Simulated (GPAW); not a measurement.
# Optical response of TiB

Aim: the dielectric function of TiB, and the optical constants that follow from it. The cell comes from an older database entry, whose edges can differ from later determinations, mostly by under a per cent.

Calculated with GPAW 26.7.0; DFT, PBE, plane-wave PAW (GPAW data sets), scalar-relativistic, RPA, optical limit.

The database entry behind the starting cell is an old determination (1949), so it need not match the best structure at ambient conditions.

### Step 1. Starting point

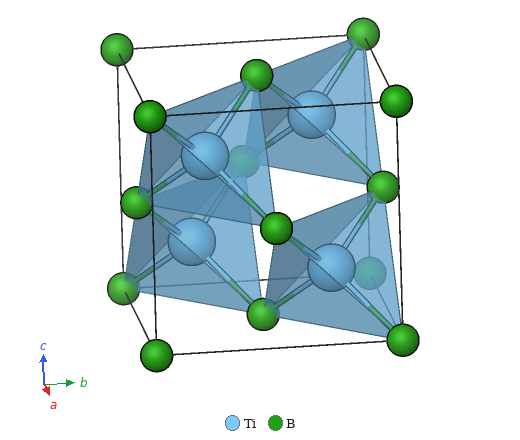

The starting structure, seen slightly off an axis (titanium blue, boron green). This picture shows the conventional cell, with its axes. Bonds to atoms that aren't drawn are left out. Some periodic images of atoms are drawn too.

Coordinates:

```cif
data_structure
_symmetry_space_group_name_H-M 'F-43m'
_symmetry_Int_Tables_number 216
_cell_length_a 4.2020
_cell_length_b 4.2020
_cell_length_c 4.2020
_cell_angle_alpha 90.000
_cell_angle_beta 90.000
_cell_angle_gamma 90.000
_cell_volume 74.19
loop_
_atom_site_label
_atom_site_type_symbol
_atom_site_symmetry_multiplicity
_atom_site_Wyckoff_symbol
_atom_site_fract_x
_atom_site_fract_y
_atom_site_fract_z
_atom_site_occupancy
Ti1 Ti 4 c 0.25000 0.25000 0.25000 1
B1 B 4 a 0.00000 0.00000 0.00000 1
```

### Step 2. Ground state

The self-consistent density comes first; it also tells whether there is a gap, which decides the occupations and the need for a Drude term.

This step: DFT, PBE, plane-wave PAW (GPAW data sets), scalar-relativistic, ground state (GPAW 26.7.0).

gs.py reads:

```python
from ase import Atoms
from ase.dft.bandgap import bandgap
from gpaw import GPAW, PW, FermiDirac

atoms = Atoms(['Ti', 'B'],
              cell=[[0.000000000000, 2.101000000000, 2.101000000000],
                    [2.101000000000, 0.000000000000, 2.101000000000],
                    [2.101000000000, 2.101000000000, 0.000000000000]],
              scaled_positions=[[0.750000000000, 0.750000000000, 0.750000000000],
                                [0.000000000000, 0.000000000000, 0.000000000000]],
              pbc=[True, True, True])
atoms.calc = GPAW(mode=PW(400), xc='PBE', kpts={'size': (9, 9, 9), 'gamma': True},
                  occupations=FermiDirac(0.05), maxiter=150, txt='gs.txt')
print('energy (eV)', atoms.get_potential_energy())
print('Fermi level (eV)', atoms.calc.get_fermi_level())
print('valence electrons', atoms.calc.get_number_of_electrons())
print('gap (eV)', bandgap(atoms.calc, output=None)[0])
print('direct gap (eV)', bandgap(atoms.calc, direct=True, output=None)[0])
atoms.calc.write('gs.gpw')
```

The run is started by

```
$ OMP_NUM_THREADS=1 python gs.py
```

Numbers of over 12 decimals in the logs are rounded to 6 here.

Output:

```text
__  _  _
 | _ |_)|_||  |
 |__||  | ||/\| - 26.7.0

Versions:
  Python: 3.12.14
  ASE:    3.29.0
  Numpy:  2.5.5
  Scipy:  1.18.1
  Libxc:  7.0.0

Input parameters:
  mode=PW(ecut=400.0),
  kpts=MonkhorstPack(size=(9, 9, 9), gamma=True),
  maxiter=150,
  occupations=Occupations(name='fermi-dirac', width=0.05, fixmagmom=False),
  xc=XC(name='PBE')

Diagonalizing LCAO Hamiltonian
Converting LCAO to pw mode

                 Ti

       B

Atoms  # Å, Bohr magnetons
|   | symbol |        x |        y |        z |    initial magnetic moments |
| 0 |     Ti | 3.151500 | 3.151500 | 3.151500 | ( 0.0000,  0.0000,  0.0000) |
| 1 |      B | 0.000000 | 0.000000 | 0.000000 | ( 0.0000,  0.0000,  0.0000) |

Unit cell  # Å
| periodic |        x |        y |        z |  lengths |    angles |
|      yes | 0.000000 | 2.101000 | 2.101000 | 2.971263 | 60.000000 |
|      yes | 2.101000 | 0.000000 | 2.101000 | 2.971263 | 60.000000 |
|      yes | 2.101000 | 2.101000 | 0.000000 | 2.971263 | 60.000000 |

Number of symmetries: 24
Symmetry operations  # r_c * U_cc + t_c -> r_c
|    | kind |            matrix            |
|  0 |  E   |  1, 0, 0,  0, 1, 0,  0, 0, 1 |
|  1 |  σ   |  1, 0, 0,  0, 0, 1,  0, 1, 0 |
|  2 |  σ   |  1, 0,-1,  0, 1,-1,  0, 0,-1 |
|  3 |  C3  |  1, 0,-1,  0, 0,-1,  0, 1,-1 |
|  4 |  C3  |  1,-1, 0,  0,-1, 1,  0,-1, 0 |
|  5 |  σ   |  1,-1, 0,  0,-1, 0,  0,-1, 1 |
|  6 |  σ   |  0, 1, 0,  1, 0, 0,  0, 0, 1 |
|  7 |  C3  |  0, 1, 0,  0, 0, 1,  1, 0, 0 |
|  8 |  C2  |  0, 1,-1,  1, 0,-1,  0, 0,-1 |
|  9 |  S4  |  0, 1,-1,  0, 0,-1,  1, 0,-1 |
| 10 |  C3  |  0, 0, 1,  1, 0, 0,  0, 1, 0 |
| 11 |  σ   |  0, 0, 1,  0, 1, 0,  1, 0, 0 |
| 12 |  S4  |  0, 0,-1,  1, 0,-1,  0, 1,-1 |
| 13 |  C3  |  0, 0,-1,  0, 1,-1,  1, 0,-1 |
| 14 |  S4  |  0,-1, 1,  1,-1, 0,  0,-1, 0 |
| 15 |  C2  |  0,-1, 1,  0,-1, 0,  1,-1, 0 |
| 16 |  C3  |  0,-1, 0,  1,-1, 0,  0,-1, 1 |
| 17 |  S4  |  0,-1, 0,  0,-1, 1,  1,-1, 0 |
| 18 |  S4  | -1, 1, 0, -1, 0, 1, -1, 0, 0 |
| 19 |  C3  | -1, 1, 0, -1, 0, 0, -1, 0, 1 |
| 20 |  C3  | -1, 0, 1, -1, 1, 0, -1, 0, 0 |
| 21 |  S4  | -1, 0, 1, -1, 0, 0, -1, 1, 0 |
| 22 |  σ   | -1, 0, 0, -1, 1, 0, -1, 0, 1 |
| 23 |  C2  | -1, 0, 0, -1, 0, 1, -1, 1, 0 |

BZ-sampling:
  Number of BZ points: 729
  Number of IBZ points: 35

  Monkhorst-Pack size: [9, 9, 9]
  Monkhorst-Pack shift: [0, 0, 0]

K-points  # in reciprocal-cell coordinates
|     |                                coordinates |     weight |
|   0 | (  0.00000000,   0.00000000,   0.00000000) | 0.00137174 |
|   1 | (  0.11111111,   0.11111111,   0.00000000) | 0.00823045 |
|   2 | (  0.11111111,   0.11111111,   0.11111111) | 0.01097394 |
|   3 | (  0.22222222,   0.11111111,   0.11111111) | 0.01646091 |
|   4 | (  0.22222222,   0.22222222,   0.00000000) | 0.00823045 |
|   5 | (  0.22222222,   0.22222222,   0.11111111) | 0.03292181 |
|   6 | (  0.22222222,   0.22222222,   0.22222222) | 0.01097394 |
|   7 | (  0.33333333,   0.22222222,   0.11111111) | 0.03292181 |
|   8 | (  0.33333333,   0.22222222,   0.22222222) | 0.03292181 |
|   9 | (  0.33333333,   0.33333333,  -0.33333333) | 0.01646091 |
| ... |                                            |            |
|  34 | (  0.44444444,   0.44444444,   0.44444444) | 0.01097394 |

Plane wave coefficients: 347
Cutoff: 400.0 eV

Spin-components: 1 (collinear spins)
Bands:           13
Projectors:      11
Spin-degeneracy: 2
Datatype:        complex128

Parallelization:
  kpt:    1
  domain: 1
  band:   1

Density:
  Valence electrons: 15.0
  Components: 1
  Grid points: [14 14 14]
  Charge: 0.0  # |e|

Potential:
  Grid points: [14 14 14]

species:
  Ti:
    name:    Titanium
    id:
    Z:       22.0
    valence: 12
    core:    10
    charge:  0.0  # [|e|]
    compensation charges:
      type: gauss
      rc: 0.38  # [Å]
      lmax: 2
    cutoffs:
      filter: 2.23  # [Å]
      core: 1.02  # [Å]
    projectors
    | kind |    occ | energy [eV] | rcut [Å] |
    |   3s |  2.000 |     -62.623 |    1.270 |
    |   4s |  2.000 |      -4.466 |    1.270 |
    |   3p |  6.000 |     -38.862 |    1.058 |
    |   4p |  0.000 |      -1.466 |    1.058 |
    |   3d |  2.000 |      -4.258 |    1.058 |
    |    d |        |      22.953 |    1.058 |

    Using partial waves for Ti as LCAO basis

  B:
    name:    Boron
    id:
    Z:       5.0
    valence: 3
    core:    2
    charge:  0.0  # [|e|]
    compensation charges:
      type: gauss
      rc: 0.20  # [Å]
      lmax: 2
    cutoffs:
      filter: 1.14  # [Å]
      core: 1.38  # [Å]
    projectors
    | kind |    occ | energy [eV] | rcut [Å] |
    |   2s |  2.000 |      -9.443 |    0.635 |
    |   2p |  1.000 |      -3.606 |    0.635 |
    |    s |        |      17.768 |    0.635 |
    |    p |        |      23.605 |    0.635 |
    |    d |        |       0.000 |    0.635 |

    Using partial waves for B as LCAO basis

Reference energy: -23893.503849  # eV

eigensolver:
  PPCG
  Converge bands: occupied
  niter=2

density mixing:
  MSR1-Mixer
  Pratt-step length: 0.05
  Maximum mixing coefficient: 0.75
  Old densities: 10
  SVD Regularization: 0.005
  Good broyden scale: 1.0
  Trust region scale: 1.0
  Backstep threshold: 4.0
  History deletion threshold: 6.0
  Fourier metric: weight=20.0, sigma=0.015

occupation numbers:
  Fermi-Dirac:
    width: 0.0500  # eV

poisson solver:
  ecut: 3200.0  # eV

xc functional:
  name: PBE with 2 nearest neighbor stencil

convergence criteria:
- Maximum [total energy] change in last 3 cyles: 0.0005 eV / valence electron
- Maximum integral of absolute [dens]ity change: 0.0001 electrons / valence electron
- Maximum integral of absolute [eigenst]ate change: 4e-08 eV^2 / valence electron
maximum number of iterations: 150

SCF iterations
|iter     |      energy | eigst |  dens |
|iter:   1||  -10.179655 | -0.23 |       |
|iter:   2||   -9.810076 | -1.88 | -0.86 |
|iter:   3||   -8.716904 | -0.85 | -0.91 |
|iter:   4||   -8.717548 | -2.24 | -1.70 |
|iter:   5||   -8.721447c| -3.27 | -2.11 |
|iter:   6||   -8.722690c| -4.11 | -2.55 |
|iter:   7||   -8.722685c| -5.79 | -3.59 |
|iter:   8||   -8.722686c| -7.11 | -4.06c|
|iter:   9||   -8.722686c| -8.24c| -5.25c|

Converged in 9 steps
SCF loop duration: 2.778 s (0.309 s/step)
Energy contributions relative to reference atoms: (reference = -23893.503849)

Energy contributions:
  Kinetic:          52.238581
  Coulomb:         -38.082524
  Zero:              0.005387
  External:          0.000000
  Xc:              -22.880158
  Entropy:          -0.007941
  Spinorbit:         0.000000
  ----------------------------
  Free energy:      -8.726656
  Extrapolated:     -8.722686

dipole moment: (-2.254442, -2.254442, -2.254442)  # |e|*Ang

Fermi level: 10.554
Eigenvalues  # (at kpt = [0.000, 0.000, 0.000])
| band index |      eig [eV] | occ [0-2] |
|          0 |       -44.280 |     2.000 |
|          1 |       -20.426 |     2.000 |
|          2 |       -20.426 |     2.000 |
|          3 |       -20.426 |     2.000 |
|          4 |         1.575 |     2.000 |
|          5 |         8.574 |     2.000 |
|          6 |         8.574 |     2.000 |
|          7 |         8.574 |     2.000 |
|          8 |        13.795 |     0.000 |
|          9 |        13.795 |     0.000 |
|         10 |        22.757 |     0.000 |
|         11 |        23.282 |     0.000 |
|         12 |        23.282 |     0.000 |

No gap
No difference between direct/indirect transitions

--- standard output ---
energy (eV) -8.722686
Fermi level (eV) 10.553724
valence electrons 15.0
gap (eV) 0.0
direct gap (eV) 0.0
```

Elapsed: 4.9 s, on 1 thread of Intel Xeon Platinum 8375C at 2.90GHz (Ice Lake), shared host; peak memory 0.13 GiB.

Numbers from this step:

```
energy       : -8.723 eV
Fermi energy : 10.55 eV
electrons    : 15
```

There are states at the Fermi level within the smearing, so the occupations stay smeared and the carriers get a Drude term.

### Step 3. Bands for the response

The response needs many more empty bands than the density does.

This step: DFT, PBE, plane-wave PAW (GPAW data sets), scalar-relativistic, bands at fixed density (GPAW 26.7.0).

nscf.py reads:

```python
from ase.dft.bandgap import bandgap
from gpaw import GPAW, FermiDirac

calc = GPAW('gs.gpw').fixed_density(kpts={'size': (24, 24, 24), 'gamma': True}, nbands=26, convergence={'bands': 20},
                                    occupations=FermiDirac(0.05), txt='nscf.txt')
print('gap (eV)', bandgap(calc, output=None)[0])
print('direct gap (eV)', bandgap(calc, direct=True, output=None)[0])
print('top band over the Fermi level (eV)', min(calc.get_eigenvalues(kpt=k)[19] for k in range(len(calc.get_ibz_k_points()))) - calc.get_fermi_level())
calc.write('full.gpw', mode='all')
```

The run is started by

```
$ OMP_NUM_THREADS=1 python nscf.py
```

Output:

```text
Diagonalizing LCAO Hamiltonian
Converting LCAO to pw mode
convergence criteria:
- Maximum integral of absolute [eigenst]ate change: 4e-08 eV^2 / valence electron
maximum number of iterations: 150

SCF iterations
|iter     |      energy | eigst |  dens |
|iter:   1||             | +2.14 |       |
|iter:   2||             | -0.18 |       |
|iter:   3||             | -2.09 |       |
|iter:   4||             | -3.98 |       |
|iter:   5||             | -5.95 |       |
|iter:   6||             | -7.56c|       |
SCF steps: 6
  __  _  _
 | _ |_)|_||  |
 |__||  | ||/\| - 26.7.0

Versions:
  Python: 3.12.14
  ASE:    3.29.0
  Numpy:  2.5.5
  Scipy:  1.18.1
  Libxc:  7.0.0

Input parameters:
  mode=PW(ecut=400.0),
  convergence={'bands': 20},
  gpts=array([14, 14, 14]),
  kpts=MonkhorstPack(size=(24, 24, 24), gamma=True),
  maxiter=150,
  nbands=26,
  occupations=Occupations(name='fermi-dirac', width=0.05, fixmagmom=False),
  parallel={},
  xc=XC(name='PBE')

--- standard output ---
gap (eV) 0.0
direct gap (eV) 0.0
top band over the Fermi level (eV) 25.300245
```

Run time: 40 s. Hardware: 1 thread; peak memory 0.23 GiB.

### Step 4. Dielectric function, RPA

Transitions between filled and empty bands, summed over the zone, give the optical response, so mesh, band count and broadening shape it.

The induced potential is part of this response.

This step: DFT, PBE, plane-wave PAW (GPAW data sets), scalar-relativistic, RPA, optical limit (GPAW 26.7.0).

df.py reads:

```python
from gpaw.response.df import DielectricFunction

df = DielectricFunction('full.gpw', frequencies={'type': 'nonlinear', 'domega0': 0.03, 'omega2': 8},
                        ecut=50,
                        eta=0.1,
                        nbands=20,
                        rate=0.2,
                        txt='df.txt')
for direction in ['x']:
    df.get_dielectric_function(xc='RPA', direction=direction, filename=f'df_{direction}.csv')
```

The run is started by

```
$ OMP_NUM_THREADS=1 python df.py
```

Output:

```text
Using integrator: PointIntegrator
NonLinearFrequencyDescriptor(from 0.000 to 88.070 eV, 529 points)
Nonperiodic BCs:  [False False False]
Using integrator: PointIntegrator
NonLinearFrequencyDescriptor(from 0.000 to 88.070 eV, 529 points)
Nonperiodic BCs:  [False False False]
Using integrator: PointIntegrator

Calculating chi0 body with:
    Ground state adapter containing:
    Number of spins: 1
    Number of kpoints: 13824
    Number of irreducible kpoints: 413
    Number of completely occupied states: 6
    Number of partially occupied states: 8

    Linear response parametrization:
    q_c: [0.0, 0.0, 0.0]
    Number of frequency points: 529
    Planewave cutoff: 50.0
    Number of bands: 20
    Number of planewaves: 15
    Broadening (eta): 0.1

Integrating chi0 body.

Symmetries of q_c:
    Direct symmetries (Uq -> q): 24
    Indirect symmetries (TUq -> q): 24
In total 48 allowed symmetries.

413 groups of equivalent kpoints. 97.012442% reduction.

Integral kind: spectral function

Calculating chi0 optical extensions with:
    Ground state adapter containing:
    Number of spins: 1
    Number of kpoints: 13824
    Number of irreducible kpoints: 413
    Number of completely occupied states: 6
    Number of partially occupied states: 8

    Linear response parametrization:
    Number of frequency points: 529
    Planewave cutoff: 50.0
    Number of bands: 20
    Number of planewaves: 15
    Broadening (eta): 0.1
Integrating chi0 head and wings.

Symmetries of q_c:
    Direct symmetries (Uq -> q): 24
    Indirect symmetries (TUq -> q): 24
In total 48 allowed symmetries.

413 groups of equivalent kpoints. 97.012442% reduction.

Integral kind: spectral function wings

Calculating drude chi0 with:
    Number of frequency points:529
    Plasma frequency decay rate: 0.2 eV

    Ground state adapter containing:
    Number of spins: 1
    Number of kpoints: 13824
    Number of irreducible kpoints: 413
    Number of completely occupied states: 6
    Number of partially occupied states: 8

Symmetries of q_c:
    Direct symmetries (Uq -> q): 24
    Indirect symmetries (TUq -> q): 24
In total 48 allowed symmetries.

413 groups of equivalent kpoints. 97.012442% reduction.

Integral kind: intraband
Plasma frequency:
[[6.4-0.j 0. -0.j 0. +0.j]
 [0. -0.j 6.4-0.j 0. +0.j]
 [0. +0.j 0. +0.j 6.4-0.j]]
```

Wall time 11 s (1 thread); peak memory 0.24 GiB.

Numbers from this step:

| Property | Result |
| --- | --- |
| main peak of the optical conductivity above 1 eV, first axis | 6.131 eV |

Some rows of df_x.csv (energy; Re and Im without local fields; Re and Im with them):

```text
0.000000, 1105.641118, -0.000000, 1104.914476, -0.000000
0.555532, -55.474179, 91.035218, -55.952603, 91.028842
1.143969, -23.861098, 34.866331, -24.231716, 34.574947
1.768324, -8.237777, 16.711696, -8.477752, 16.560814
2.431988, -0.086885, 10.490120, -0.603638, 10.271913
3.138794, 1.504529, 12.677312, 1.161202, 11.936841
3.893091, 0.944664, 9.340015, 0.772874, 8.750339
4.699832, 3.332873, 10.346816, 3.084688, 8.895112
5.564682, -1.874544, 9.460254, -0.415087, 9.657674
6.494155, -2.176164, 5.721413, -2.629070, 6.623540
7.495775, -2.564359, 3.934366, -2.738447, 4.063694
8.578281, -1.758699, 4.927030, -1.825308, 5.140874
9.751884, -1.698474, 2.690679, -1.880152, 2.778050
11.028587, -0.837229, 2.162427, -1.055650, 2.272892
12.422601, -0.282027, 1.245945, -0.548313, 1.193266
13.950874, 0.937873, 3.017414, 0.794415, 2.544596
15.633783, -1.244327, 2.158554, -1.138201, 2.103547
17.496047, -0.467150, 0.906671, -0.502094, 0.856974
19.567954, 0.120558, 0.526020, 0.088983, 0.477208
```

The Im ε, E ∥ x has structure finer than the step of the table below, so its rows give means over 1 eV, whole bins alone (the curve runs from 0.619 to 19.9 eV). Peaks (eV: height): 3.3: 12.2, 4.9: 10.9, 8.4: 5.52, 14.2: 2.92.

Im ε, E ∥ x against photon energy; means over each step:

```tsv
photon energy (eV)	Im ε, E ∥ x
2	14.1
3	11.2
4	8.69
5	9.79
6	8.82
7	5.93
8	4.21
9	4.20
10	2.72
11	2.15
12	1.45
13	1.12
14	2.36
15	2.20
16	1.54
17	1.05
18	0.775
19	0.629
```

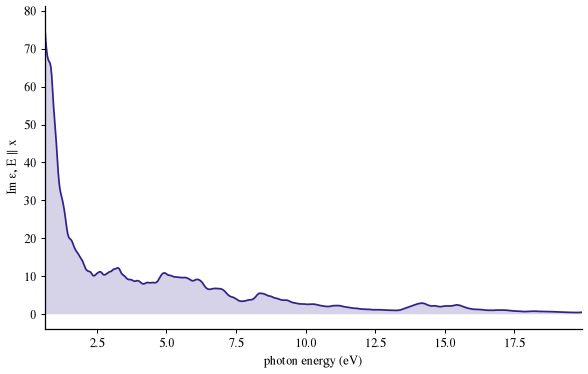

Im ε, E ∥ x against photon energy.

Re ε, E ∥ x against photon energy:

```tsv
photon energy (eV)	Re ε, E ∥ x
1	-28.0
2	-6.56
3	1.55
4	0.669
5	0.908
6	-1.29
7	-2.98
8	-0.691
9	-2.18
10	-1.61
11	-1.03
12	-0.911
13	-0.0164
14	0.687
15	-0.232
16	-0.991
17	-0.490
18	-0.232
19	-0.141
```

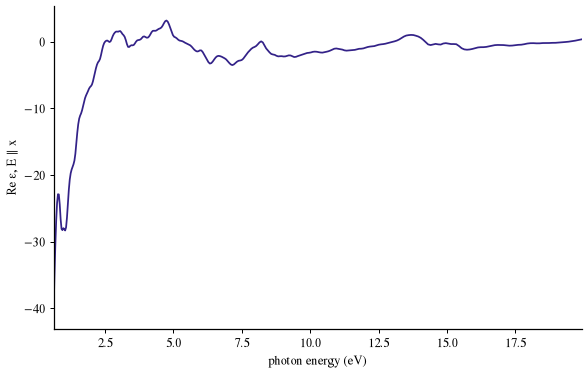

Re ε, E ∥ x against photon energy.

The loss function −Im 1/ε at q → 0, E ∥ x has structure finer than the step of the table below, so its rows give means over 1 eV, whole bins alone (the curve runs from 0.619 to 19.9 eV). Peaks (eV: height): 13.2: 0.940, 19.6: 2.03.

Loss function −Im 1/ε at q → 0, E ∥ x against energy loss; means over each step:

```tsv
energy loss (eV)	loss function −Im 1/ε at q → 0, E ∥ x
2	0.0645
3	0.0892
4	0.113
5	0.0993
6	0.108
7	0.138
8	0.220
9	0.191
10	0.265
11	0.348
12	0.517
13	0.815
14	0.386
15	0.443
16	0.482
17	0.754
18	1.12
19	1.56
```

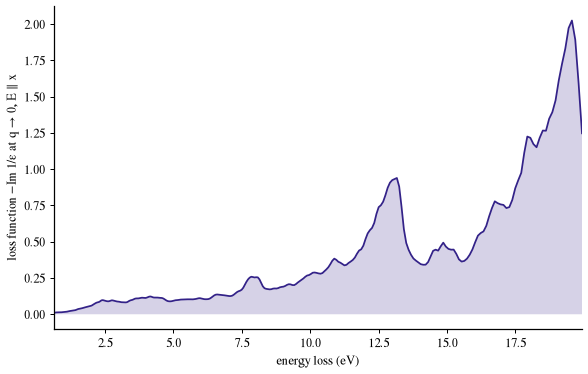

Loss function −Im 1/ε at q → 0, E ∥ x against energy loss.

Refractive index n and extinction k against photon energy:

```tsv
photon energy (eV)	n	k
2	2.08	3.30
4	2.18	2.02
6	1.97	2.27
8	1.26	1.51
10	0.864	1.54
12	0.609	1.13
14	1.31	1.02
16	0.589	1.16
18	0.524	0.712
```

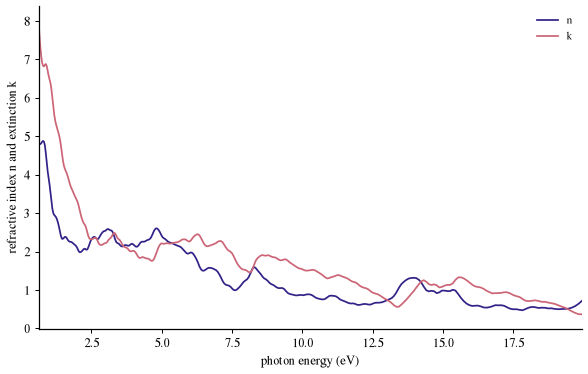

Refractive index n and extinction k, plotted against photon energy.

The reflectivity at normal incidence, E ∥ x by photon energy; read off at these points:

```tsv
photon energy (eV)	reflectivity at normal incidence, E ∥ x (%)
1.0	76.8
2.0	59.2
3.0	41.8
4.0	38.5
5.0	41.6
6.0	43.6
7.0	47.7
7.2	50.6
8.0	31.8
9.0	43.6
9.5	45.6
10.0	40.8
11.0	34.4
11.6	40.0
12.0	37.0
13.0	17.6
14.0	17.7
15.0	23.4
16.0	39.0
17.0	29.6
18.0	25.9
19.0	24.1
```

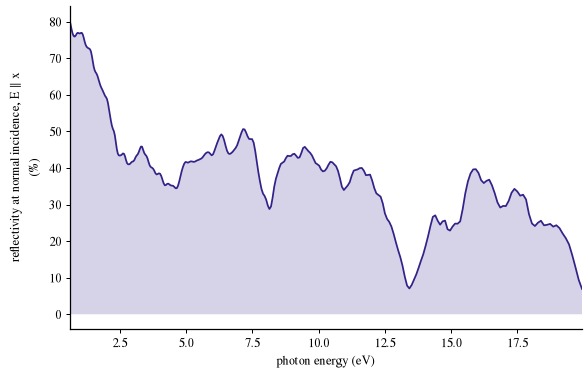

Reflectivity at normal incidence, E ∥ x, plotted against photon energy.

Optical constants at common wavelengths, from n + ik = √ε:

```tsv
wavelength (nm)	n	k	R (%)	1/α
1550	4.87	6.824	76.0	18 nm
1064	2.97	5.634	75.0	15 nm
800	2.38	4.163	66.9	15 nm
532	2.05	2.562	48.3	17 nm
365	2.23	2.391	44.8	12 nm
248	2.41	2.210	41.6	8.9 nm
193	1.52	2.307	48.0	6.7 nm
```

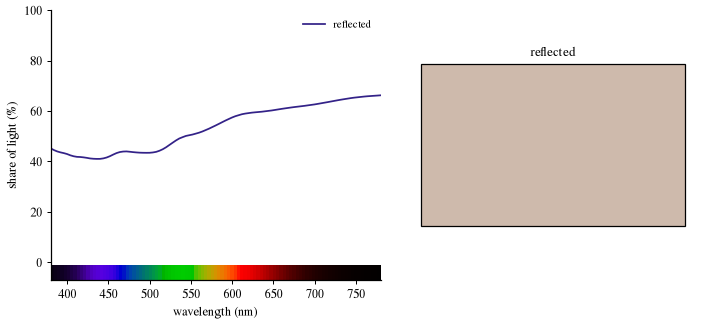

Light reflected across the visible range, with the colour that it makes of daylight (sRGB).

In reflection the computed colour is faintly orange: x = 0.342, y = 0.346, luminous reflectivity 51 %.

### Step 5. Outcome

| Item | Value |
| --- | --- |
| main peak of the optical conductivity above 1 eV, first axis | 6.13 eV |

What this shows: At this level (PBE, RPA) TiB is a metal; it reflects 51 % at 550 nm. In reflection the computed colour is faintly orange: x = 0.342, y = 0.346, luminous reflectivity 51 %. The carriers' damping of 0.2 eV is typed, not computed; it shapes the response at the lowest energies. The sum runs over mesh points, so small or evenly spaced maxima can still be ripples of the mesh. In this version of GPAW the matrix elements of the optical limit are incomplete, which can lower ε − 1 by up to a tenth where first-row anions or d states rule, and shift it by more in d metals. GPAW's carrier term has the form −ωp²/(ω + i·rate)², which damps like twice the rate and fails at low energy, so the curves leave the lowest energies out.

[Machine, clock and banner lines and Python warnings are left out of the logs.]

[Logs are printed without paths, hosts, clocks, repeated set-up lines and the standing remarks that a program may print on its own settings, such as how far it seeks lower states.]

[Hosts, paths, dates, database ids (printed as entryN), source tags and the programs' standing remarks are cut or masked in the printed files.]
